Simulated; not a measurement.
**Geometry relaxation of CH$_{6}$AlClO**

The run: geometry relaxation of CH$_{6}$AlClO. Method and program: RKS PBE0-D4/def2-TZVP.

The geometry is a transition state displaced along its imaginary mode. The reaction was set up to form Al1–Cl6 and H2–H5 and to break Al1–H2 and H5–Cl6 (atoms counted from 1 in the order of the input); sticks are drawn by distance alone. Figures and captions count atoms from 1; the log counts them from 0 in places.

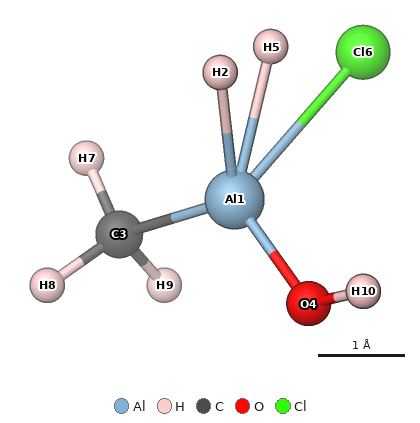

The input geometry (ball-and-stick view, seen at a tilt; atoms are numbered from 1 in the order of the input). Sticks mark near contacts.

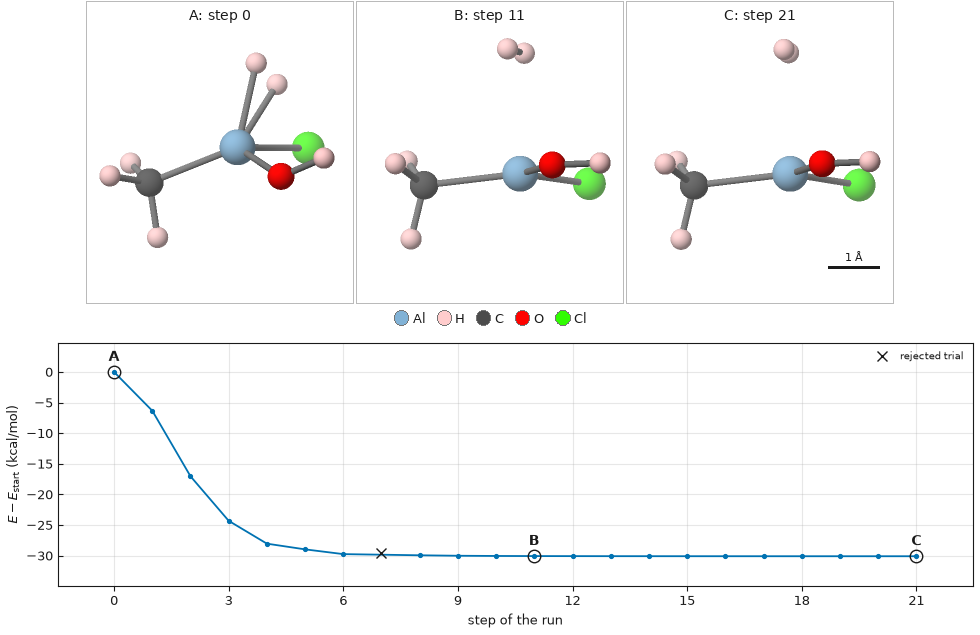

Frames of the relaxation (ball-and-stick view, seen at an oblique angle) above the curves, on which the letters mark them (the first geometry is step 0 here and step 1 in the log).

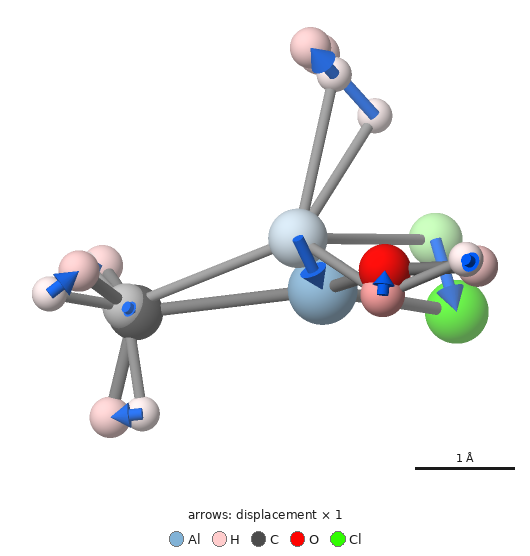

Start (faint) and end (solid) with the displacements as blue arrows, at true length (ball-and-stick view, seen at an oblique angle). The two geometries are laid on each other by the best rigid fit. The energy falls by 30.1 kcal/mol in 21 geometry steps. The largest force component goes from 1.3 to 0.0019 eV/Å. The line search rejected the trial step at point 7 (counted from 0) and went back. The largest move after the best rigid fit is that of H5, 0.87 Å. By element the largest moves are H 0.87 Å, Cl 0.78 Å, Al 0.64 Å, O 0.25 Å, C 0.14 Å. Among the contacts that change: Al1–H2 1.763 → 2.458 Å, Al1–H5 1.870 → 2.484 Å, Al1–Cl6 2.483 → 2.110 Å, H2–H5 0.910 → 0.752 Å. Bonds break: Al1–H2 (1.76 → 2.46 Å). Among the angles that change: C3–Al1–Cl6 108.4° → 121.1°, O4–Al1–Cl6 111.5° → 118.0°, Al1–C3–H9 104.2° → 110.6°. (Atoms are counted from 1 in the order of the input.)

The input that produced these results follows, with the program's output.

**Input file**
```yaml
crystal:
  periodic: [false, false, false]
  atoms:
    - {symbol: Al, position_ang: [-0.231998, 0.103116, 0.330567]}
    - {symbol: H, position_ang: [0.936981, 0.629997, 1.539858]}
    - {symbol: C, position_ang: [0.242137, 0.293244, -1.525705]}
    - {symbol: O, position_ang: [-1.842754, 0.145333, 0.830866]}
    - {symbol: H, position_ang: [1.128326, -0.259381, 1.561129]}
    - {symbol: Cl, position_ang: [0.951763, -1.879970, 1.243020]}
    - {symbol: H, position_ang: [1.307747, 0.123283, -1.701596]}
    - {symbol: H, position_ang: [-0.048118, 1.234889, -2.002330]}
    - {symbol: H, position_ang: [-0.309000, -0.515465, -2.030199]}
    - {symbol: H, position_ang: [-2.135085, 0.125053, 1.754491]}
basis:
  gaussian: {orbitals: def2-TZVP}
hamiltonian: {xc: pbe0, dispersion: d4}
relax: {f_tol: 0.005, max_steps: 200}
```

Run as:
```bash
dft run in.yaml --threads 4 --pin off --events-out ev --progress --plain --max-ram 9574MiB
```

**Log**
```
Functional definition: PBE0
  name "PBE0"
  cite "Adamo & Barone, J. Chem. Phys. 110, 6158 (1999) doi:10.1063/1.478522"
  cite "Perdew, Burke & Ernzerhof, Phys. Rev. Lett. 77, 3865 (1996) doi:10.1103/PhysRevLett.77.3865"
  parent pbe
  parameter a = 0.25
  parameter kappa = 0.804
  parameter beta = 0.06672455060314922
  exchange = (1 - a)*pbe_x(kappa = kappa, mu = beta*pi^2/3) + a*exact_x
  correlation = pbe_c(beta = beta)
1142 factors; their error is unknown
mean field evaluation 1: about -22283.9546 eV, gradient 7.5e1 eV
mean field evaluation 2: about -22267.2195 eV, gradient 1.1e2 eV
mean field evaluation 4: about -22294.3366 eV, gradient 6.1e0 eV
mean field evaluation 8: about -22294.4203 eV, gradient 5.3e-2 eV
mean field evaluation 16: about -22294.4693 eV, gradient 9.8e-5 eV
mean field -22294.46928574 eV, -819.3066345170 hartree, gradient 2.4e-5 eV, S^2 0.000000; 0 other end points of the search recorded, 0 dependent functions left out
the calculation of the forces begins
reference -22294.46931798 eV, -819.3066357019 hartree; 25, 25 occupied and 147, 147 virtual orbitals, 1142 factors
relax step   1: F+E_penalty+E_count = -22294.62535646 eV  Δ(F+E_penalty+E_count) = +0.000e0 eV  max|allowed force component| = 1.316e0 eV/Å  Δτ_max = 0.0000 Å  (28 SCF iters, accepted)
these checks for a lower state are left out or cut short: starts, cluster_reference, orbital_swaps, neighbouring_geometries, increment
1142 factors; their error is unknown
mean field -22294.74317659 eV, -819.3166998200 hartree, gradient 1.3e-5 eV, S^2 0.000000; 0 other end points of the search recorded, 0 dependent functions left out
[... from here on the field's lines of each further geometry are left out, up to the last ...]
relax step   2: F+E_penalty+E_count = -22294.89987492 eV  Δ(F+E_penalty+E_count) = -2.745e-1 eV  max|allowed force component| = 1.777e0 eV/Å  Δτ_max = 0.1511 Å  (36 SCF iters, accepted)
relax step   3: F+E_penalty+E_count = -22295.36393302 eV  Δ(F+E_penalty+E_count) = -4.641e-1 eV  max|allowed force component| = 2.318e0 eV/Å  Δτ_max = 0.1913 Å  (36 SCF iters, accepted)
relax step   4: F+E_penalty+E_count = -22295.67934815 eV  Δ(F+E_penalty+E_count) = -3.154e-1 eV  max|allowed force component| = 1.625e0 eV/Å  Δτ_max = 0.1944 Å  (37 SCF iters, accepted)
relax step   5: F+E_penalty+E_count = -22295.84110685 eV  Δ(F+E_penalty+E_count) = -1.618e-1 eV  max|allowed force component| = 6.009e-1 eV/Å  Δτ_max = 0.1994 Å  (30 SCF iters, accepted)
relax step   6: F+E_penalty+E_count = -22295.88149283 eV  Δ(F+E_penalty+E_count) = -4.039e-2 eV  max|allowed force component| = 7.623e-1 eV/Å  Δτ_max = 0.1927 Å  (30 SCF iters, accepted)
relax step   7: F+E_penalty+E_count = -22295.91515885 eV  Δ(F+E_penalty+E_count) = -3.367e-2 eV  max|allowed force component| = 2.217e-1 eV/Å  Δτ_max = 0.0740 Å  (31 SCF iters, accepted)
relax step   8: F+E_penalty+E_count = -22295.90490074 eV  Δ(F+E_penalty+E_count) = +1.026e-2 eV  max|allowed force component| = 3.667e-1 eV/Å  Δτ_max = 0.0500 Å  (31 SCF iters, rejected (line search))
relax step   9: F+E_penalty+E_count = -22295.92349690 eV  Δ(F+E_penalty+E_count) = -8.338e-3 eV  max|allowed force component| = 1.199e-1 eV/Å  Δτ_max = 0.0243 Å  (31 SCF iters, accepted)
relax step  10: F+E_penalty+E_count = -22295.92675274 eV  Δ(F+E_penalty+E_count) = -3.256e-3 eV  max|allowed force component| = 5.711e-2 eV/Å  Δτ_max = 0.0751 Å  (30 SCF iters, accepted)
relax step  11: F+E_penalty+E_count = -22295.92826228 eV  Δ(F+E_penalty+E_count) = -1.510e-3 eV  max|allowed force component| = 5.970e-2 eV/Å  Δτ_max = 0.0509 Å  (30 SCF iters, accepted)
relax step  12: F+E_penalty+E_count = -22295.92901307 eV  Δ(F+E_penalty+E_count) = -7.508e-4 eV  max|allowed force component| = 6.605e-2 eV/Å  Δτ_max = 0.0349 Å  (30 SCF iters, accepted)
relax step  13: F+E_penalty+E_count = -22295.92936407 eV  Δ(F+E_penalty+E_count) = -3.510e-4 eV  max|allowed force component| = 4.156e-2 eV/Å  Δτ_max = 0.0132 Å  (32 SCF iters, accepted)
relax step  14: F+E_penalty+E_count = -22295.92968124 eV  Δ(F+E_penalty+E_count) = -3.172e-4 eV  max|allowed force component| = 6.118e-2 eV/Å  Δτ_max = 0.0304 Å  (32 SCF iters, accepted)
relax step  15: F+E_penalty+E_count = -22295.92984196 eV  Δ(F+E_penalty+E_count) = -1.607e-4 eV  max|allowed force component| = 5.230e-2 eV/Å  Δτ_max = 0.0211 Å  (32 SCF iters, accepted)
relax step  16: F+E_penalty+E_count = -22295.92998521 eV  Δ(F+E_penalty+E_count) = -1.432e-4 eV  max|allowed force component| = 4.170e-2 eV/Å  Δτ_max = 0.0221 Å  (32 SCF iters, accepted)
relax step  17: F+E_penalty+E_count = -22295.93005988 eV  Δ(F+E_penalty+E_count) = -7.466e-5 eV  max|allowed force component| = 3.842e-2 eV/Å  Δτ_max = 0.0257 Å  (32 SCF iters, accepted)
relax step  18: F+E_penalty+E_count = -22295.93012763 eV  Δ(F+E_penalty+E_count) = -6.775e-5 eV  max|allowed force component| = 2.858e-2 eV/Å  Δτ_max = 0.0156 Å  (32 SCF iters, accepted)
relax step  19: F+E_penalty+E_count = -22295.93016931 eV  Δ(F+E_penalty+E_count) = -4.168e-5 eV  max|allowed force component| = 1.860e-3 eV/Å  Δτ_max = 0.0084 Å  (23 SCF iters, accepted)
relax step  20: F+E_penalty+E_count = -22295.93017724 eV  Δ(F+E_penalty+E_count) = -7.931e-6 eV  max|allowed force component| = 2.010e-3 eV/Å  Δτ_max = 0.0075 Å  (23 SCF iters, accepted)
relax step  21: F+E_penalty+E_count = -22295.93017790 eV  Δ(F+E_penalty+E_count) = -6.557e-7 eV  max|allowed force component| = 9.248e-3 eV/Å  Δτ_max = 0.0099 Å  (32 SCF iters, accepted)
the calculation of the forces begins
reference -22295.77310694 eV, -819.3545490624 hartree; 25, 25 occupied and 147, 147 virtual orbitals, 1142 factors
relax step  22: F+E_penalty+E_count = -22295.93018209 eV  Δ(F+E_penalty+E_count) = -4.195e-6 eV  max|allowed force component| = 1.917e-3 eV/Å  Δτ_max = 0.0030 Å  (20 SCF iters, accepted)
1142 factors; their error is unknown
mean field -22295.77307446 eV, -819.3545478685 hartree, gradient 6.1e-5 eV, S^2 0.000000; 1 other end points of the search recorded, 0 dependent functions left out
the calculation of the forces begins
reference -22295.77310694 eV, -819.3545490624 hartree; 25, 25 occupied and 147, 147 virtual orbitals, 1142 factors
Total energy: -22295.93021458 eV, -819.3603226615 hartree
Atom 0 at    -0.382941    -0.507166     0.201273 Å, force     0.000737     0.000758    -0.000487 eV/Å
Atom 1 at     0.925578     1.087586     1.537261 Å, force     0.001775    -0.001917    -0.000298 eV/Å
Atom 2 at     0.258895     0.165349    -1.490085 Å, force    -0.001057    -0.000990    -0.001312 eV/Å
Atom 3 at    -1.689246     0.234524     0.981064 Å, force    -0.000159     0.000504    -0.000432 eV/Å
Atom 4 at     1.452373     0.552417     1.497262 Å, force    -0.001793     0.001793     0.000151 eV/Å
Atom 5 at     0.361509    -2.307980     1.011299 Å, force     0.000139    -0.000729     0.000164 eV/Å
Atom 6 at     1.343642     0.063521    -1.574509 Å, force     0.000110     0.000304     0.000327 eV/Å
Atom 7 at    -0.003915     1.217400    -1.623471 Å, force     0.000029    -0.000121     0.000210 eV/Å
Atom 8 at    -0.182560    -0.394204    -2.320218 Å, force     0.000676     0.000583     0.000851 eV/Å
Atom 9 at    -2.083337    -0.111348     1.780224 Å, force    -0.000458    -0.000185     0.000824 eV/Å
Dipole moment:     0.037210     0.211030     0.035362 e Å
```

**Trajectory as extended XYZ (Å, eV, eV/Å), 11 of the 22 frames kept, from step=1 to step=22**
```
10
Properties=species:S:1:pos:R:3:forces:R:3 step=1 energy=-22294.62536
Al   -0.2320    0.1031    0.3306    0.2759  -1.3164   0.0141
H     0.9370    0.6300    1.5399    0.1167   0.4197   0.0831
C     0.2421    0.2932   -1.5257    0.0379   0.0055  -0.1293
O    -1.8428    0.1453    0.8309   -0.1033   0.2624   0.8991
H     1.1283   -0.2594    1.5611   -0.0601   0.5911   0.1615
Cl    0.9518   -1.8800    1.2430   -0.4976   0.0221  -0.5028
H     1.3077    0.1233   -1.7016   -0.0562   0.0162   0.0149
H    -0.0481    1.2349   -2.0023    0.0083  -0.0704   0.1294
H    -0.3090   -0.5155   -2.0302    0.1057   0.1311   0.0264
H    -2.1351    0.1251    1.7545    0.1726  -0.0613  -0.6965
10
Properties=species:S:1:pos:R:3:forces:R:3 step=3 energy=-22295.36393
Al   -0.2340   -0.1897    0.3060   -0.8518  -0.4122  -0.2654
H     0.9064    0.8222    1.4759    0.5130  -1.5387   0.4318
C     0.2629    0.2266   -1.5185   -0.1411   0.1566  -0.0368
O    -1.7845    0.2835    0.9097    0.5732  -0.5292   0.9025
H     1.0824   -0.0281    1.6043   -0.1090   2.3182  -0.0516
Cl    0.7675   -1.9616    1.1122   -0.3446  -0.2205  -0.1330
H     1.3332    0.1008   -1.6926    0.0194  -0.0147  -0.0008
H    -0.0277    1.2336   -1.8472    0.0253  -0.2038   0.0837
H    -0.2612   -0.4973   -2.1628    0.1086   0.1511   0.0898
H    -2.0451    0.0100    1.8129    0.2071   0.2932  -1.0202
10
Properties=species:S:1:pos:R:3:forces:R:3 step=5 energy=-22295.84111
Al   -0.3225   -0.4081    0.2333    0.2137  -0.2313  -0.0199
H     0.9523    1.0138    1.5116    0.0879  -0.2781   0.0571
C     0.2526    0.1983   -1.5196   -0.1235  -0.0804  -0.0302
O    -1.6992    0.3080    0.9455    0.1324  -0.5941   0.5242
H     1.1792    0.3034    1.6835    0.0228   0.3735  -0.0266
Cl    0.5844   -2.2133    1.0412   -0.4514   0.6009  -0.2341
H     1.3281    0.0761   -1.6708   -0.0192  -0.0273   0.0224
H    -0.0170    1.2350   -1.7585   -0.0172  -0.1931   0.1347
H    -0.2505   -0.4517   -2.2524    0.1161   0.1435   0.0303
H    -2.0075   -0.0614    1.7861    0.0384   0.2863  -0.4579
10
Properties=species:S:1:pos:R:3:forces:R:3 step=7 energy=-22295.91516
Al   -0.3784   -0.4754    0.2067    0.0775   0.2107  -0.2217
H     1.0498    1.0999    1.4809    0.0212  -0.0646   0.0144
C     0.2466    0.1846   -1.5113   -0.1546  -0.1306  -0.0797
O    -1.7236    0.2434    0.9529    0.1984  -0.0911  -0.1528
H     1.3424    0.4328    1.6777   -0.0113   0.0909  -0.0284
Cl    0.4296   -2.2323    1.0586   -0.0494  -0.0006  -0.0116
H     1.3285    0.0729   -1.6233   -0.0302   0.0040   0.0215
H    -0.0191    1.2343   -1.6881    0.0126  -0.1699   0.0753
H    -0.2206   -0.4146   -2.3113    0.1171   0.1667   0.1624
H    -2.0554   -0.1454    1.7574   -0.1813  -0.0156   0.2207
10
Properties=species:S:1:pos:R:3:forces:R:3 step=9 energy=-22295.92350
Al   -0.3758   -0.4750    0.2042    0.0382   0.0636  -0.1198
H     1.0439    1.1047    1.4704   -0.0106   0.0102  -0.0071
C     0.2505    0.1789   -1.5078   -0.0811  -0.0682  -0.0119
O    -1.7170    0.2357    0.9590    0.1051  -0.0383  -0.0818
H     1.3535    0.4462    1.6606    0.0192   0.0085  -0.0075
Cl    0.4089   -2.2426    1.0552   -0.0169  -0.0029  -0.0099
H     1.3322    0.0712   -1.6169   -0.0013   0.0260   0.0207
H    -0.0227    1.2247   -1.6701    0.0335  -0.0058   0.0460
H    -0.2097   -0.3994   -2.3177    0.0231   0.0045   0.0514
H    -2.0637   -0.1443    1.7632   -0.1092   0.0024   0.1199
10
Properties=species:S:1:pos:R:3:forces:R:3 step=11 energy=-22295.92826
Al   -0.3874   -0.4898    0.2109   -0.0071  -0.0483   0.0027
H     1.0475    1.1153    1.4183    0.0279  -0.0439   0.0219
C     0.2525    0.1766   -1.4829    0.0099   0.0139   0.0113
O    -1.7260    0.2205    0.9655   -0.0094  -0.0397   0.0597
H     1.4273    0.4851    1.5823   -0.0393   0.0504  -0.0208
Cl    0.3755   -2.2734    1.0492   -0.0033   0.0187  -0.0109
H     1.3377    0.0832   -1.5674    0.0018  -0.0031  -0.0028
H    -0.0192    1.2256   -1.6214   -0.0010   0.0070  -0.0081
H    -0.1873   -0.3906   -2.3084   -0.0007  -0.0029  -0.0054
H    -2.1207   -0.1523    1.7541    0.0212   0.0478  -0.0476
10
Properties=species:S:1:pos:R:3:forces:R:3 step=14 energy=-22295.92968
Al   -0.3874   -0.5063    0.2030   -0.0039   0.0125  -0.0026
H     0.9891    1.1151    1.4641    0.0395  -0.0612   0.0122
C     0.2551    0.1702   -1.4866   -0.0008   0.0005  -0.0029
O    -1.7084    0.2214    0.9704    0.0044  -0.0026   0.0023
H     1.4266    0.5075    1.5535   -0.0404   0.0606  -0.0109
Cl    0.3756   -2.2929    1.0276    0.0025  -0.0074   0.0025
H     1.3400    0.0699   -1.5699    0.0000   0.0009   0.0001
H    -0.0091    1.2224   -1.6174    0.0011  -0.0034   0.0007
H    -0.1852   -0.3867   -2.3190   -0.0005  -0.0010   0.0008
H    -2.0963   -0.1206    1.7742   -0.0019   0.0010  -0.0022
10
Properties=species:S:1:pos:R:3:forces:R:3 step=16 energy=-22295.92998
Al   -0.3844   -0.5057    0.2025   -0.0034   0.0017  -0.0019
H     0.9635    1.1063    1.4975    0.0291  -0.0417   0.0028
C     0.2562    0.1680   -1.4890   -0.0009   0.0000   0.0009
O    -1.7013    0.2264    0.9731    0.0052   0.0000  -0.0005
H     1.4372    0.5216    1.5328   -0.0299   0.0410  -0.0031
Cl    0.3731   -2.2972    1.0222   -0.0003   0.0006  -0.0002
H     1.3408    0.0658   -1.5744    0.0008   0.0005  -0.0008
H    -0.0063    1.2205   -1.6203    0.0007   0.0000   0.0000
H    -0.1868   -0.3893   -2.3197    0.0005  -0.0012   0.0016
H    -2.0919   -0.1163    1.7753   -0.0018  -0.0008   0.0011
10
Properties=species:S:1:pos:R:3:forces:R:3 step=18 energy=-22295.93013
Al   -0.3818   -0.5059    0.2026   -0.0039  -0.0044  -0.0006
H     0.9382    1.0965    1.5204    0.0233  -0.0286  -0.0003
C     0.2583    0.1664   -1.4894    0.0013   0.0026   0.0010
O    -1.6935    0.2312    0.9777    0.0007  -0.0014   0.0050
H     1.4448    0.5394    1.5114   -0.0230   0.0276   0.0004
Cl    0.3667   -2.3041    1.0158    0.0000   0.0040  -0.0004
H     1.3426    0.0624   -1.5764    0.0009  -0.0002  -0.0005
H    -0.0025    1.2192   -1.6211    0.0001   0.0002   0.0000
H    -0.1866   -0.3910   -2.3189    0.0000  -0.0017  -0.0014
H    -2.0862   -0.1140    1.7779    0.0007   0.0018  -0.0031
10
Properties=species:S:1:pos:R:3:forces:R:3 step=20 energy=-22295.93018
Al   -0.3828   -0.5070    0.2014    0.0017   0.0015   0.0008
H     0.9294    1.0906    1.5320    0.0009  -0.0017  -0.0001
C     0.2587    0.1657   -1.4900   -0.0012  -0.0009  -0.0020
O    -1.6903    0.2336    0.9802   -0.0007   0.0000  -0.0009
H     1.4495    0.5482    1.5026   -0.0004   0.0016   0.0000
Cl    0.3637   -2.3063    1.0130   -0.0001  -0.0009  -0.0002
H     1.3432    0.0624   -1.5758    0.0000   0.0001   0.0010
H    -0.0028    1.2181   -1.6226   -0.0001  -0.0005   0.0002
H    -0.1845   -0.3928   -2.3199    0.0007   0.0008   0.0001
H    -2.0842   -0.1124    1.7794   -0.0006   0.0001   0.0011
10
Properties=species:S:1:pos:R:3:forces:R:3 step=22 energy=-22295.93018
Al   -0.3829   -0.5072    0.2013    0.0007   0.0008  -0.0005
H     0.9256    1.0876    1.5373    0.0018  -0.0019  -0.0003
C     0.2589    0.1653   -1.4901   -0.0011  -0.0010  -0.0013
O    -1.6892    0.2345    0.9811   -0.0002   0.0005  -0.0004
H     1.4524    0.5524    1.4973   -0.0018   0.0018   0.0002
Cl    0.3615   -2.3080    1.0113    0.0001  -0.0007   0.0002
H     1.3436    0.0635   -1.5745    0.0001   0.0003   0.0003
H    -0.0039    1.2174   -1.6235    0.0000  -0.0001   0.0002
H    -0.1826   -0.3942   -2.3202    0.0007   0.0006   0.0009
H    -2.0833   -0.1113    1.7802   -0.0005  -0.0002   0.0008
```

**Summary**

```json
{"quantity": "outcome", "value": "converged"}
{"quantity": "total energy", "value": "−22295.9302 eV"}
{"quantity": "mean-field energy", "value": "−22295.7731 eV"}
{"quantity": "dispersion energy", "value": "−0.1571 eV"}
{"quantity": "SCF solution under orbital rotations", "value": "stable"}
{"quantity": "largest force (length of the vector) at the end", "value": "0.003 eV/Å"}
{"quantity": "dipole moment", "value": "1.04 D"}
{"quantity": "hardware", "value": "4 threads of Intel Xeon @ 2.50GHz, 180 GiB of memory available, shared host"}
{"quantity": "wall time", "value": "96 s (CPU time 5.6 min)"}
{"quantity": "peak memory", "value": "0.42 GiB"}
```
